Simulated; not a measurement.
# CuO in P-1, not its usual structure: parallel and opposed starts, part 2 of 2

Does CuO in P-1, not its usual structure prefer parallel or opposed moments?

Plane-wave spin-polarised DFT; first run at PBEsol with U = 6 eV on Cu d; each input names its own settings.

So far, largest site moment (μB): step 2 (order 1, typed as ferro ++) 0.591; step 3 (start 2: antiferro +−) 0.549.

In doubt: couplings from runs with rigid moments are approximate, which bears on exchange couplings and what follows from them.

**4. Start 3: antiferro q=(1/2,1/2,1/2) +−+−**

Level of this step: PBEsol with U = 6 eV on Cu d; plane-wave spin-polarised DFT, collinear, default PAW files, self-consistent single point.

Wavevectors q are in fractions of the reciprocal vectors of the first cell as typed.

The shells start from the occupation matrices of the lowest run so far, in the hope that the orders share one orbital state.

The cell is doubled to 8 atoms to hold this order.

File input.yaml:

```yaml
crystal:
  lattice:
    - [5.7590019278, 0.0, 0.0]
    - [2.9185737219, 2.8792794796, 0.0]
    - [2.8969963502, 0.0172449008, 5.1763391994]
  atoms:
    - { symbol: Cu, position: [0.0, 0.0, 0.5], spin: 1.0 }
    - { symbol: Cu, position: [0.5, 0.0, 0.5], spin: -1.0 }
    - { symbol: Cu, position: [0.75, 0.5, 0.0], spin: 1.0 }
    - { symbol: Cu, position: [0.25, 0.5, 0.0], spin: -1.0 }
    - { symbol: O, position: [0.376567455, 0.99832822, 0.2501129] }
    - { symbol: O, position: [0.876567455, 0.99832822, 0.2501129] }
    - { symbol: O, position: [0.123432545, 0.00167178, 0.7498871] }
    - { symbol: O, position: [0.623432545, 0.00167178, 0.7498871] }
magnetization:
  spin_polarized: true
kpoints:
  mp_grid: { grid: [7, 9, 5] }
hamiltonian:
  xc: pbesol
  hubbard:
    occupation_matrices:
      a0_more:
        matrix:
          - [0.993, 0.0, 0.0001, -0.0066, 0.0]
          - [0.0, 0.9844, 0.0001, 0.0, 0.0001]
          - [0.0001, 0.0001, 0.9965, 0.0002, 0.0]
          - [-0.0066, 0.0, 0.0002, 0.9807, 0.0]
          - [0.0, 0.0001, 0.0, 0.0, 0.9951]
      a0_less:
        matrix:
          - [0.994, 0.0001, 0.0001, -0.0079, 0.0]
          - [0.0001, 0.4655, -0.0001, -0.0001, 0.0036]
          - [0.0001, -0.0001, 0.998, 0.0002, 0.0]
          - [-0.0079, -0.0001, 0.0002, 0.9793, 0.0001]
          - [0.0, 0.0036, 0.0, 0.0001, 0.998]
      a1_more:
        matrix:
          - [0.993, 0.0001, 0.0, 0.0066, -0.0002]
          - [0.0001, 0.9965, -0.0001, -0.0002, 0.0]
          - [0.0, -0.0001, 0.9846, 0.0, 0.0001]
          - [0.0066, -0.0002, 0.0, 0.9807, 0.0003]
          - [-0.0002, 0.0, 0.0001, 0.0003, 0.9951]
      a1_less:
        matrix:
          - [0.994, 0.0001, 0.0002, 0.0079, -0.0002]
          - [0.0001, 0.9979, -0.0074, -0.0002, 0.0001]
          - [0.0002, -0.0074, 0.4659, 0.0001, 0.0035]
          - [0.0079, -0.0002, 0.0001, 0.9794, 0.0004]
          - [-0.0002, 0.0001, 0.0035, 0.0004, 0.998]
    sites:
      - { site: 0, l: d, u_eff: 6.0, starting_ns: [{ spin: up, occupation_matrix: a0_more }, { spin: down, occupation_matrix: a0_less }] }
      - { site: 1, l: d, u_eff: 6.0, starting_ns: [{ spin: up, occupation_matrix: a0_less }, { spin: down, occupation_matrix: a0_more }] }
      - { site: 2, l: d, u_eff: 6.0, starting_ns: [{ spin: up, occupation_matrix: a1_more }, { spin: down, occupation_matrix: a1_less }] }
      - { site: 3, l: d, u_eff: 6.0, starting_ns: [{ spin: up, occupation_matrix: a1_less }, { spin: down, occupation_matrix: a1_more }] }
scf:
  occupations: { method: fermi_dirac, width: 0.1 }
  lower_state_search: "off"
checkpoint:
  write: ground.run
  compress: false
  write_wavefunctions: false
  write_every: 100000
```

Started as:

```bash
dft run input.yaml --threads 2 --pin off --max-ram 5120MiB --backend cpu --events-out ev --progress --plain --runs-dir out
```

Numbers of over 12 decimals in the logs are rounded to 6 here.

The log of the run:

```text
[...]
Crystal: 8 atoms, lattice volume = 85.833 Å³
Basis set: ecut = 420 eV, 1675 PW (Γ)
Bands: 63, of which v1, the nominal top of the filled ones, is band 50 counted from 1 (49 counted from 0)
Symmetry: 1 space group operations
[...]
k-points: 158 of 315 (time reversal used)
[...]
Starting moments: Σ|m| = 4 μB on 4 of 8 sites
[...]
Free energy (F): -28588.445664 eV
[...]
Internal energy: -28588.437665 eV  (E = F + TS)
E sigma→0 (E₀):  -28588.441665 eV
Entropy (-TS):   -0.007999 eV (-1.000 meV/atom)
Fermi energy:    10.852097 eV
[...]
--- Specified on-site occupations, and those of the state reported ---
  electrons in the specified blocks: 37.5392 specified, 37.5640 found
[...]
Occupation matrices written to <dir>
[key lines of the parts left out:]
SCF converged after 18 iterations
Magnetization: 0.0000 μB (50.0000 up, 50.0000 down)
```

Elapsed: 87 s, on 2 threads of Arm Neoverse V1, shared host; peak memory 1.3 GiB.

Site moment by atom:

```csv
atom,site moment (μB)
Cu1,0.558
Cu2,-0.558
Cu3,0.558
Cu4,-0.558
O5,0.000
O6,0.000
O7,0.000
O8,0.000
```

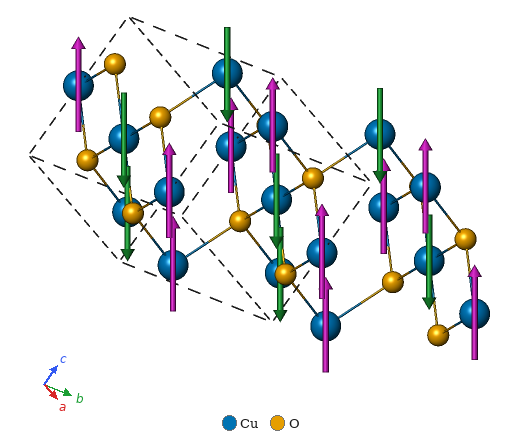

Site moment as arrows, the longest 0.558 μB. Up and down stand for the sign. Arrows give size and sign along the axis of quantisation, drawn up and down the page. The two directions have two colours. 1×2×1 cells are drawn. Some periodic images of atoms are drawn too.

The run ends antiferromagnetic, with moments up to 0.558 μB, 22.6 meV an atom below the first run in free energy.

**5. Start 4: antiferro q=(0,1/2,1/2) +−+−**

A self-consistent run from these starting moments shows which magnetic state they lead to.

The shells start from the occupation matrices of the lowest run so far, in the hope that the orders share one orbital state.

The cell is doubled to 8 atoms to hold this order.

This run holds the same structure in another cell (a 5.759 → 2.880 Å, b 4.100 → 5.759 Å, α 69.5 → 60.8°, β 60.8 → 89.5°, γ 44.6 → 89.2°).

File input.yaml:

```yaml
crystal:
  lattice:
    - [2.8795009639, 0.0, 0.0]
    - [0.078145516, 5.7585589592, 0.0]
    - [0.0565681443, 2.8965243804, 5.1763391994]
  atoms:
    - { symbol: Cu, position: [0.5, 0.75, 0.5], spin: 1.0 }
    - { symbol: Cu, position: [0.5, 0.25, 0.5], spin: -1.0 }
    - { symbol: Cu, position: [0.0, 0.25, 0.0], spin: 1.0 }
    - { symbol: Cu, position: [0.0, 0.75, 0.0], spin: -1.0 }
    - { symbol: O, position: [0.00157603, 0.37410766, 0.2501129] }
    - { symbol: O, position: [0.00157603, 0.87410766, 0.2501129] }
    - { symbol: O, position: [0.99842397, 0.62589234, 0.7498871] }
    - { symbol: O, position: [0.99842397, 0.12589234, 0.7498871] }
magnetization:
  spin_polarized: true
kpoints:
  mp_grid: { grid: [9, 6, 5] }
hamiltonian:
  xc: pbesol
  hubbard:
    occupation_matrices:
      a0_more:
        matrix:
          - [0.994, 0.0, 0.0001, -0.0068, 0.0]
          - [0.0, 0.9838, 0.0001, 0.0, 0.0001]
          - [0.0001, 0.0001, 0.9972, 0.0002, 0.0]
          - [-0.0068, 0.0, 0.0002, 0.9813, 0.0]
          - [0.0, 0.0001, 0.0, 0.0, 0.9964]
      a0_less:
        matrix:
          - [0.9935, 0.0001, 0.0001, -0.008, 0.0]
          - [0.0001, 0.4728, -0.0005, -0.0001, 0.0038]
          - [0.0001, -0.0005, 0.9971, 0.0002, 0.0]
          - [-0.008, -0.0001, 0.0002, 0.9786, 0.0001]
          - [0.0, 0.0038, 0.0, 0.0001, 0.9962]
      a1_more:
        matrix:
          - [0.994, 0.0001, 0.0, 0.0068, -0.0002]
          - [0.0001, 0.9972, -0.0001, -0.0002, 0.0]
          - [0.0, -0.0001, 0.9839, 0.0, 0.0001]
          - [0.0068, -0.0002, 0.0, 0.9814, 0.0004]
          - [-0.0002, 0.0, 0.0001, 0.0004, 0.9964]
      a1_less:
        matrix:
          - [0.9935, 0.0001, 0.0002, 0.0081, -0.0002]
          - [0.0001, 0.997, -0.0077, -0.0002, 0.0001]
          - [0.0002, -0.0077, 0.4732, 0.0002, 0.0037]
          - [0.0081, -0.0002, 0.0002, 0.9786, 0.0004]
          - [-0.0002, 0.0001, 0.0037, 0.0004, 0.9962]
    sites:
      - { site: 0, l: d, u_eff: 6.0, starting_ns: [{ spin: up, occupation_matrix: a0_more }, { spin: down, occupation_matrix: a0_less }] }
      - { site: 1, l: d, u_eff: 6.0, starting_ns: [{ spin: up, occupation_matrix: a0_less }, { spin: down, occupation_matrix: a0_more }] }
      - { site: 2, l: d, u_eff: 6.0, starting_ns: [{ spin: up, occupation_matrix: a1_more }, { spin: down, occupation_matrix: a1_less }] }
      - { site: 3, l: d, u_eff: 6.0, starting_ns: [{ spin: up, occupation_matrix: a1_less }, { spin: down, occupation_matrix: a1_more }] }
scf:
  occupations: { method: fermi_dirac, width: 0.1 }
  lower_state_search: "off"
checkpoint:
  write: ground.run
  compress: false
  write_wavefunctions: false
  write_every: 100000
```

The log of the run:

```text
[...]
Crystal: 8 atoms, lattice volume = 85.833 Å³
Basis set: ecut = 420 eV, 1669 PW (Γ)
Bands: 63, of which v1, the nominal top of the filled ones, is band 50 counted from 1 (49 counted from 0)
Symmetry: 2 space group operations
[...]
k-points: 136 of 270
[...]
Starting moments: Σ|m| = 4 μB on 4 of 8 sites
[...]
Free energy (F): -28588.441490 eV
[...]
Internal energy: -28588.430470 eV  (E = F + TS)
E sigma→0 (E₀):  -28588.435980 eV
Entropy (-TS):   -0.011020 eV (-1.377 meV/atom)
Fermi energy:    10.883251 eV
[...]
--- Specified on-site occupations, and those of the state reported ---
  electrons in the specified blocks: 37.5646 specified, 37.5588 found
[...]
Occupation matrices written to <dir>
[key lines of the parts left out:]
SCF converged after 20 iterations
Magnetization: 0.0000 μB (50.0000 up, 50.0000 down)
```

The job ended after 42 s (2 threads; peak memory 1.2 GiB; 83 s of CPU time).

The run ends antiferromagnetic, with moments up to 0.562 μB, 22.1 meV an atom below the first run in free energy.

**6. Order 5, typed as antiferro +−**

The same order again, its shells started from the orbital state of the lowest run.

File input.yaml:

```yaml
crystal:
  lattice:
    - [2.8795009639, 0.0, 0.0]
    - [0.039072758, 2.8792794796, 0.0]
    - [0.0174953863, 0.0172449008, 5.1763391994]
  atoms:
    - { symbol: Cu, position: [0.5, 0.0, 0.5], spin: 1.0 }
    - { symbol: Cu, position: [0.0, 0.5, 0.0], spin: -1.0 }
    - { symbol: O, position: [0.00157603, 0.99832822, 0.2501129] }
    - { symbol: O, position: [0.99842397, 0.00167178, 0.7498871] }
magnetization:
  spin_polarized: true
kpoints:
  mp_grid: { grid: [10, 10, 6] }
hamiltonian:
  xc: pbesol
  hubbard:
    occupation_matrices:
      a0_more:
        matrix:
          - [0.994, 0.0, 0.0001, -0.0068, 0.0]
          - [0.0, 0.9838, 0.0001, 0.0, 0.0001]
          - [0.0001, 0.0001, 0.9972, 0.0002, 0.0]
          - [-0.0068, 0.0, 0.0002, 0.9813, 0.0]
          - [0.0, 0.0001, 0.0, 0.0, 0.9964]
      a0_less:
        matrix:
          - [0.9935, 0.0001, 0.0001, -0.008, 0.0]
          - [0.0001, 0.4728, -0.0005, -0.0001, 0.0038]
          - [0.0001, -0.0005, 0.9971, 0.0002, 0.0]
          - [-0.008, -0.0001, 0.0002, 0.9786, 0.0001]
          - [0.0, 0.0038, 0.0, 0.0001, 0.9962]
      a1_more:
        matrix:
          - [0.994, 0.0001, 0.0, 0.0068, -0.0002]
          - [0.0001, 0.9972, -0.0001, -0.0002, 0.0]
          - [0.0, -0.0001, 0.9839, 0.0, 0.0001]
          - [0.0068, -0.0002, 0.0, 0.9814, 0.0004]
          - [-0.0002, 0.0, 0.0001, 0.0004, 0.9964]
      a1_less:
        matrix:
          - [0.9935, 0.0001, 0.0002, 0.0081, -0.0002]
          - [0.0001, 0.997, -0.0077, -0.0002, 0.0001]
          - [0.0002, -0.0077, 0.4732, 0.0002, 0.0037]
          - [0.0081, -0.0002, 0.0002, 0.9786, 0.0004]
          - [-0.0002, 0.0001, 0.0037, 0.0004, 0.9962]
    sites:
      - { site: 0, l: d, u_eff: 6.0, starting_ns: [{ spin: up, occupation_matrix: a0_more }, { spin: down, occupation_matrix: a0_less }] }
      - { site: 1, l: d, u_eff: 6.0, starting_ns: [{ spin: up, occupation_matrix: a1_less }, { spin: down, occupation_matrix: a1_more }] }
scf:
  occupations: { method: fermi_dirac, width: 0.1 }
  lower_state_search: "off"
checkpoint:
  write: ground.run
  compress: false
  write_wavefunctions: false
  write_every: 100000
```

The log of the run:

```text
[...]
Crystal: 4 atoms, lattice volume = 42.916 Å³
Basis set: ecut = 420 eV, 827 PW (Γ)
Bands: 32, of which v1, the nominal top of the filled ones, is band 25 counted from 1 (24 counted from 0)
Symmetry: 2 space group operations
[...]
k-points: 304 of 600
[...]
Starting moments: Σ|m| = 2 μB on 2 of 4 sites
[...]
Free energy (F): -14294.202622 eV
[...]
Internal energy: -14294.189506 eV  (E = F + TS)
E sigma→0 (E₀):  -14294.196064 eV
Entropy (-TS):   -0.013116 eV (-3.279 meV/atom)
Fermi energy:    10.893646 eV
[...]
--- Specified on-site occupations, and those of the state reported ---
  electrons in the specified blocks: 18.7823 specified, 18.7715 found
[...]
Occupation matrices written to <dir>
[key lines of the parts left out:]
SCF converged after 21 iterations
Magnetization: -0.0001 μB (24.9999 up, 25.0001 down)
```

It took 40 s on 2 threads; peak memory 0.88 GiB.

The run ends antiferromagnetic, with moments up to 0.549 μB, 17.6 meV an atom below the first run in free energy.

It ends on the same state as the earlier run of this order.

**7. Run 6 (ferro ++)**

An open shell under U can end in several orbital states, so this order is run again from the occupation matrices of the lowest run so far.

input.yaml, as its differences from that of step 6:

```diff
@@ -7,3 +7,3 @@
     - { symbol: Cu, position: [0.5, 0.0, 0.5], spin: 1.0 }
-    - { symbol: Cu, position: [0.0, 0.5, 0.0], spin: -1.0 }
+    - { symbol: Cu, position: [0.0, 0.5, 0.0], spin: 1.0 }
     - { symbol: O, position: [0.00157603, 0.99832822, 0.2501129] }
@@ -48,3 +48,3 @@
       - { site: 0, l: d, u_eff: 6.0, starting_ns: [{ spin: up, occupation_matrix: a0_more }, { spin: down, occupation_matrix: a0_less }] }
-      - { site: 1, l: d, u_eff: 6.0, starting_ns: [{ spin: up, occupation_matrix: a1_less }, { spin: down, occupation_matrix: a1_more }] }
+      - { site: 1, l: d, u_eff: 6.0, starting_ns: [{ spin: up, occupation_matrix: a1_more }, { spin: down, occupation_matrix: a1_less }] }
 scf:
```

The log of the run:

```text
[...]
Crystal: 4 atoms, lattice volume = 42.916 Å³
Basis set: ecut = 420 eV, 827 PW (Γ)
Bands: 32, of which v1, the nominal top of the filled ones, is band 25 counted from 1 (24 counted from 0)
Symmetry: 2 space group operations
[...]
k-points: 304 of 600
[...]
Starting moments: Σ|m| = 2 μB on 2 of 4 sites
[...]
Free energy (F): -14294.132411 eV
[...]
Internal energy: -14294.110731 eV  (E = F + TS)
E sigma→0 (E₀):  -14294.121571 eV
Entropy (-TS):   -0.021680 eV (-5.420 meV/atom)
Fermi energy:    10.809684 eV
[...]
--- Specified on-site occupations, and those of the state reported ---
  electrons in the specified blocks: 18.7823 specified, 18.7655 found
[...]
Occupation matrices written to <dir>
[key lines of the parts left out:]
SCF converged after 22 iterations
Magnetization: 1.8867 μB (25.9433 up, 24.0567 down)
```

Run time: 41 s. Hardware: 2 threads; peak memory 0.86 GiB; 80 s of CPU time.

The run ends ferromagnetic, with moments up to 0.591 μB.

It ends on the same state as the earlier run of this order.

**8. Energies of the orders**

Lowest of the starts tried; no proof of the ground state. Ranking, by row:

```
                   typed order        final state  order kept  energy over the lowest (meV an atom)  energy (meV a magnetic atom)  largest moment (μB)  net moment (μB a cell)  atoms
antiferro q=(1/2,1/2,1/2) +-+-  antiferromagnetic         yes                                     0                             0                0.558                       0      8
  antiferro q=(0,1/2,1/2) +-+-  antiferromagnetic         yes                                 0.522                         1.043                0.562                       0      8
                  antiferro +-  antiferromagnetic         yes                                 5.053                         10.11                0.549                       0      4
                      ferro ++      ferromagnetic         yes                                 22.61                         45.21                0.591                   1.887      4
```

**9. Check by the couplings**

Couplings from a run on the lowest state (rigid moments), the nearest shells, then any above a tenth of the largest J:

| pair | distance (Å) | mean J (meV) | range within the shell (meV) |
| --- | --- | --- | --- |
| Cu–Cu | 2.88 | -2.76 | 4.9 |
| Cu–Cu | 3.28 | -4.03 | 0.74 |
| Cu–Cu | 3.29 | -4.13 | 0.79 |
| Cu–Cu | 3.31 | -4.46 | 0.88 |
| Cu–Cu | 4.04 | -0.114 | 0 |
| Cu–Cu | 4.10 | -0.118 | 0 |
| Cu–Cu | 5.18 | -2.04 | 0.025 |
| Cu–Cu | 5.22 | 0.338 | 0.35 |
| Cu–Cu | 5.76 | -1.66 | 2.8 |

With E = −Σ J e·e over ordered pairs, summed pair by pair out to 7.81 Å, the orders cost (meV a magnetic atom):

```
                   typed order  self-consistent  from the couplings
antiferro q=(1/2,1/2,1/2) +-+-              0.0                 0.0
  antiferro q=(0,1/2,1/2) +-+-              1.0                 8.1
                  antiferro +-             10.1                 4.4
                      ferro ++             45.2                57.1
```

**10. Results**

| Item | Value |
| --- | --- |
| lowest state found | antiferromagnetic (typed antiferro q=(1/2,1/2,1/2) +−+−) |
| largest site moment in that state | 0.558 μB |
| net moment a cell in that state | 0 μB |
| next state | antiferromagnetic, 1.04 meV a magnetic atom higher |

Of the runs that finished, the antiferromagnetic state from the start «antiferro q=(1/2,1/2,1/2) +−+−» lies lowest, with moments up to 0.558 μB, 1.0 meV a magnetic atom below the next, another antiferromagnetic state. The two lowest states lie so close that the mesh, the functional or spin–orbit coupling could swap them. A coupling run on the lowest state with moments reads a negative rotation (-60 meV a cell at q = (0.44, 0.00, 0.29) of its cell, a point of a coarse mesh), so another order, collinear or not, may lie lower; for orders in the ranking the self-consistent energies outweigh this reading. The couplings rank the orders otherwise than the self-consistent runs; why was not tested. These are free energies at a smearing of 0.1 eV; extrapolated to zero width the step to the next state is 1.42 meV a magnetic atom.

**Limits.** The k meshes of the cells are not all equivalent, which blurs small differences. Only free energies at a smearing of 0.1 eV are compared; with states at the Fermi level the differences shift at zero width. Only 4 distinct collinear end states were compared; further patterns, canted and longer-period orders are not in the ranking. The cell is a computed entry of a database, at its computed volume; whether it is the phase that this substance takes at low temperature was not checked, so the results belong to this structure alone. The program's own search for lower states was off in the run that this rests on.

[Logs and program files are shortened in this print: banners, set-up blocks, solver, clock and traceback lines can be left out without a mark of their own.]

[Logs are printed without paths, hosts, clocks, repeated set-up lines and the standing remarks that a program may print on its own settings, such as how far it seeks lower states.]

[Hosts, paths, dates, database ids (printed as entryN), source tags and the programs' standing remarks are cut or masked in the printed files.]

[Where a cell is said to come from a database of computed structures, the database is the Materials Project.]
